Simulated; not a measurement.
# Ga_i (4-fold void) (+3) in a 80-atom cell of Ga2O3 (R-3c), part 2 of 2

Aim: the structure, spin and electronic states of Ga_i (4-fold void) in Ga2O3 (R-3c) with charge +3. The model is a cell of 80 host atoms with 1 Ga put in.

Plane-wave PAW DFT, PBEsol; relaxation and single points of a defect supercell at fixed charge in a uniform background.

So far: The starting structure; Relaxing the atoms, PBEsol.

**3. Single point on the relaxed structure**

Level of this step: plane-wave PAW DFT, PBEsol; single point of a charged defect supercell on the structure relaxed with PBEsol; PAW set soft_1.

The relaxed structure is kept and the sampling changed to a 2×2×2 shifted mesh. This run also reports how far each state near the gap is spread.

The sampling is now a 2×2×2 shifted mesh.

File qp3.point/input.yaml:

```yaml
crystal:
  checkpoint: "../qp3.relax.run"
  host: checkpoint
total_charge: 3
basis:
  ecutwfc: 420
  xc_grid: 2
hamiltonian:
  xc: pbesol
  pseudopotentials: { kind: paw, paw: { folder: soft_1 }, xc_functional: pbe }
kpoints:
  mp_grid: { grid: [2, 2, 2], shift: [0.5, 0.5, 0.5] }
scf:
  occupations: { method: fermi_dirac, width: 0.01 }
  max_iter: 60
output:
  forces: true
  eigenvalues: true
  charged_corrections:
    epsilon: [4.48, 4.48, 4.34]
    static_epsilon: [13.08, 13.08, 18.82]
    defect_position: [0.043095, 0.488884, 0.447135]
  eigenstates: { localisation: true }
  populations: true
  band_densities: [{ bands: [v1, v1] }, { bands: [c1, c1] }]
  write_density: true
  write_potential: true
  volumetric_format: npy
  elf: true
checkpoint:
  read: "../qp3.relax.run"
  write: "../qp3.point.run"
  compress: false
  write_wavefunctions: false
  write_every: 100000
```

On the command line:

```
> dft run input.yaml --threads 4 --pin off --max-ram 15073MiB --backend cpu --events-out ev --progress --plain --runs-dir out
```

Numbers of over 12 decimals in the logs are rounded to 6 here.

Output:

```text
[...]
crystal.checkpoint: the structure is that of <dir>, a `relax` run, at its step 6: its result, under pbesol at a charge of 3 e; 81 atoms read, 0 with a starting moment; crystal.structure_sha256 for this input is
[...]
Crystal: 81 atoms, lattice volume = 776.784 Å³
Basis set: ecut = 420 eV, 15215 PW (Γ), exchange–correlation on 144×144×144 points (8 copies of the dense FFT grid, shifted against one another)
Bands: 438, of which v1, the nominal top of the filled ones, is band 357 counted from 1 (356 counted from 0)
Symmetry: 1 space group operations
[...]
k-points: 4 of 8 (time reversal used)
[...]
SCF iter   6: F=-150510.413658 eV  HF=-150510.413658 eV  |F-HF|=1.66e-8  |Δ(HF+E_count)|=   7.78e-7  Δρ=3.11e-6  dr2=9.42e-8  ethr=1.40e-11  ⟨swp⟩=6.0  Hψ=11835  notcnv=0
SCF 1 converged in 6 iterations: F = -150510.413658 eV  dr2 = 9.42e-8
[...]
SCF converged after 6 iterations
Free energy (F): -150510.413658 eV
[...]
Internal energy: -150510.413658 eV  (E = F + TS)
E sigma→0 (E₀):  -150510.413658 eV
Fermi energy:    10.708661 eV
[...]
--- Forces (eV/Å), atoms counted from 1 ---
  atom   1  Ga    -0.00037183    -0.00543022     0.00617824
  atom   2  Ga     0.00057221    -0.00332467     0.00692796
  [... 5 atoms left out ...]
  atom   8  O      0.01246081    -0.02769396    -0.00176017
  [... 8 atoms left out ...]
  atom  17  O     -0.01595739    -0.02558500    -0.00366310
  [... 6 atoms left out ...]
  atom  24  Ga    -0.00545399    -0.00034718    -0.00853416
  [... 1 atom left out ...]
  atom  26  O      0.03103764     0.00046264    -0.00659970
  [... 14 atoms left out ...]
  atom  41  Ga     0.00430710     0.00133233    -0.00368503
  [... 18 atoms left out ...]
  atom  60  O     -0.03333166    -0.00824159     0.00307602
  [... 8 atoms left out ...]
  atom  69  O      0.01743361     0.02185278     0.00287907
  [... 5 atoms left out ...]
  atom  75  O     -0.02249751     0.02247681    -0.00323624
  [... 5 atoms left out ...]
  atom  81  Ga    -0.00152029    -0.00313475    -0.00231851
  max |Σ_I F_I| component: 1.40e-6 eV/Å
[...]
F Makov-Payne    = n/a  (the rows are of the electrons' constant alone; dft place-levels tells what screens the charge)
[...]
--- Band table (eV) ---
[...]
[... further k-points left out ...]
--- Löwdin populations: 81 sites ---
  site symbol       q [e]
     0     Ga     11.9441
     1     Ga     11.9502
  [... 5 atoms left out ...]
     7      O      6.6209
  [... 8 atoms left out ...]
    16      O      6.6209
  [... 6 atoms left out ...]
    23     Ga     11.9502
  [... 1 atom left out ...]
    25      O      6.6209
  [... 14 atoms left out ...]
    40     Ga     11.9698
  [... 18 atoms left out ...]
    59      O      6.6209
  [... 8 atoms left out ...]
    68      O      6.6209
  [... 5 atoms left out ...]
    74      O      6.6209
  [... 5 atoms left out ...]
    80     Ga     11.9982
  spilling = 0.002388 (of n_electrons = 714.000000)
--- Band densities, each state counted as filled ---
  window                                       electrons  max residual (eV)  cut levels
  bands: [v1, v1]                               2.000000             1.3e-9           1
  bands: [c1, c1]                               2.000000             5.0e-5           0
```

It took 2.4 min on 4 threads of Arm Neoverse V1, shared host; peak memory 5.8 GiB; 9.4 min of CPU time.

Under PBEsol at a 2×2×2 shifted mesh the largest force component on this structure is 0.04 eV/Å.

From eigenstates.tsv, first k-point; energies on the run's zero. The participation number counts the atoms that a state is spread over, of 81; bands count from 0.

| spin | band | energy (eV) | occupation | participation | largest share on | share |
| --- | --- | --- | --- | --- | --- | --- |
| both | 351 | 8.986 | 2.00 | 35.7 | O30 | 0.05 |
| both | 352 | 9.053 | 2.00 | 42.1 | O78 | 0.04 |
| both | 353 | 9.055 | 2.00 | 32.1 | O57 | 0.08 |
| both | 354 | 9.055 | 2.00 | 31.9 | O18 | 0.09 |
| both | 355 | 9.088 | 2.00 | 25.1 | O18 | 0.09 |
| both | 356 | 9.089 | 2.00 | 25.1 | O57 | 0.11 |
| both | 357 | 12.272 | 0.00 | 80.0 | Ga42 | 0.02 |
| both | 358 | 14.092 | 0.00 | 78.6 | Ga42 | 0.02 |
| both | 359 | 15.073 | 0.00 | 41.7 | Ga42 | 0.06 |
| both | 360 | 15.255 | 0.00 | 61.3 | Ga81 | 0.03 |
| both | 361 | 15.262 | 0.00 | 60.0 | Ga1 | 0.04 |

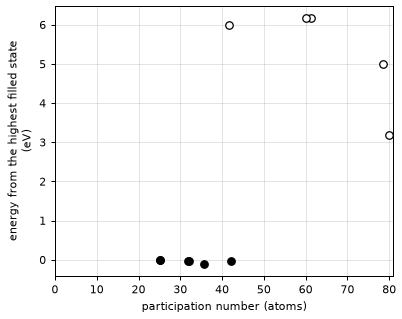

States next to the filling edge at the first k-point: energy against spread. Filled marks are occupied, open marks empty.

Under PBEsol at the first k-point of a 2×2×2 shifted mesh, the highest filled state is spread over 25 of 81 atoms, and the lowest empty one, 3.18 eV above it, is spread over 80 of 81 atoms.

Löwdin populations of the atoms near the centre, and their excess over far atoms of the same element, which can also hold differences between inequivalent host sites (the log counts sites from 0):

```
atom  distance from the centre (Å)  electrons  excess
Ga81                          0.51     11.998   0.052
  O8                          1.70      6.621  -0.005
 O69                          1.74      6.621  -0.005
 O26                          1.74      6.621  -0.005
Ga41                          2.29     11.970   0.024
 O60                          2.29      6.621  -0.004
 O17                          2.29      6.621  -0.004
 O75                          2.32      6.621  -0.005
```

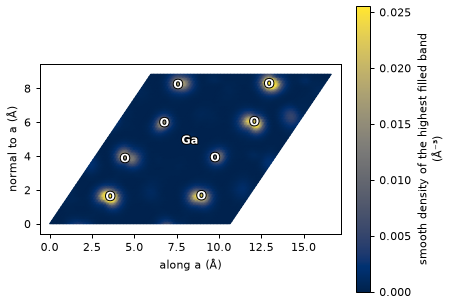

Smooth density of the highest filled band in the ac plane at fractional y = 0.489, through the centre, with atoms of O and Ga within 0.45 Å of it.

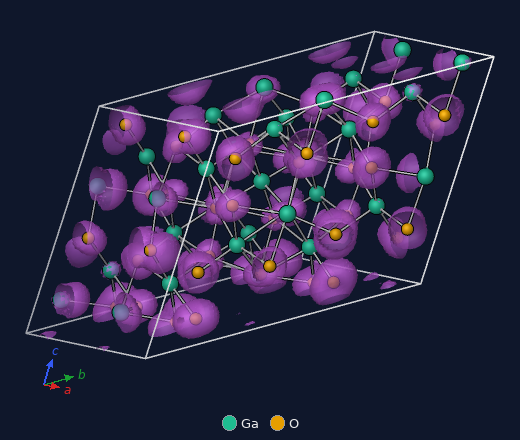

Surface of smooth density of the highest filled band = 0.0063 Å⁻³, which holds about 70 % of the integral of its size.

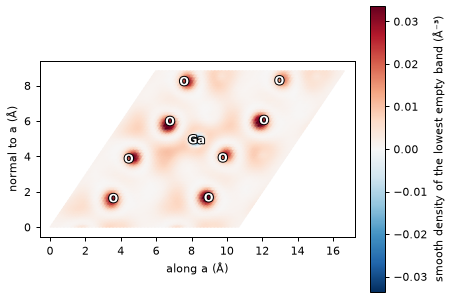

Smooth density of the lowest empty band in the ac plane at fractional y = 0.489, through the centre, with atoms of O and Ga within 0.45 Å of it.

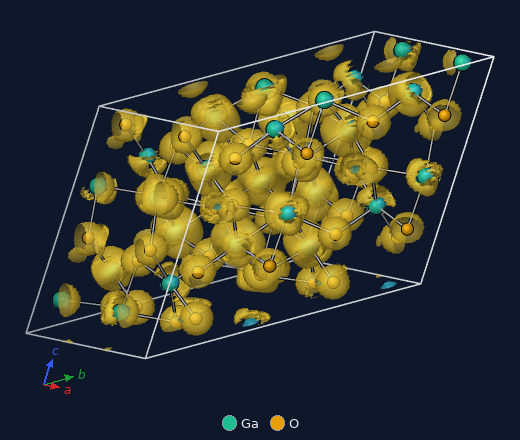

Surfaces of smooth density of the lowest empty band = ±0.005 Å⁻³, which hold about 50 % of the integral of its size. The two colours are the two signs.

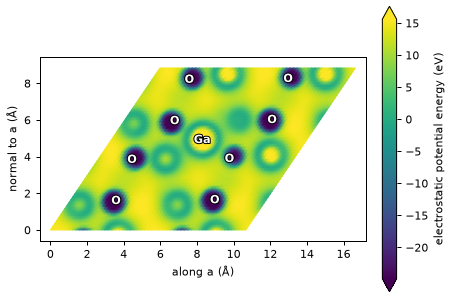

Electrostatic potential energy in the ac plane at fractional y = 0.489, through the centre, with atoms of O and Ga within 0.45 Å of it. With pseudopotentials it is smooth inside the atoms' cores, unlike the true potential.

**4. Results**

```yaml
charge: +3
total_moment: none, the run has no spin polarisation
energy_gained_in_the_first_finished_relaxation_of_this_state_as_set_up: 10.97 eV, from the start as set up
largest_displacement_from_the_places_given_at_the_start: 0.51 Å
neighbours_of_ga81: O 1.97, O 1.97, O 1.97, O 1.97, O 1.97, O 1.97 Å
highest_filled_state_at_the_first_k_point: spread over 25 of 81 atoms
lowest_empty_state_at_the_first_k_point: 3.18 eV above it, spread over 80 of 81 atoms
```

At charge +3 the cell relaxes by 10.97 eV from its start (a figure that depends in part on that start) in its first finished relaxation; after the last one (PBEsol) atoms stand up to 0.51 Å from the places given at the start; at the first k-point the highest filled state is spread over 25 of 81 atoms and the lowest empty one lies 3.18 eV above it. The energy fell by 10.969 eV from the randomly displaced start; against the sites as typed, Ga81 ends farthest off, by 0.51 Å, once the mean shift is taken out. Keep in mind: PBEsol makes the gap too small and tends to spread out bound carriers.

[Logs are printed without paths, hosts, clocks, repeated set-up lines and the standing remarks that a program may print on its own settings, such as how far it seeks lower states.]

[Hosts, paths, dates, database ids (printed as entryN), source tags and the programs' standing remarks are cut or masked in the printed files.]

[A defect's name tells the site on which it was built; relaxed atoms can leave that site.]

[For some hosts the program warned that the k-mesh of the response run may be too coarse for force constants and the static dielectric constant; such warnings are not shown here.]
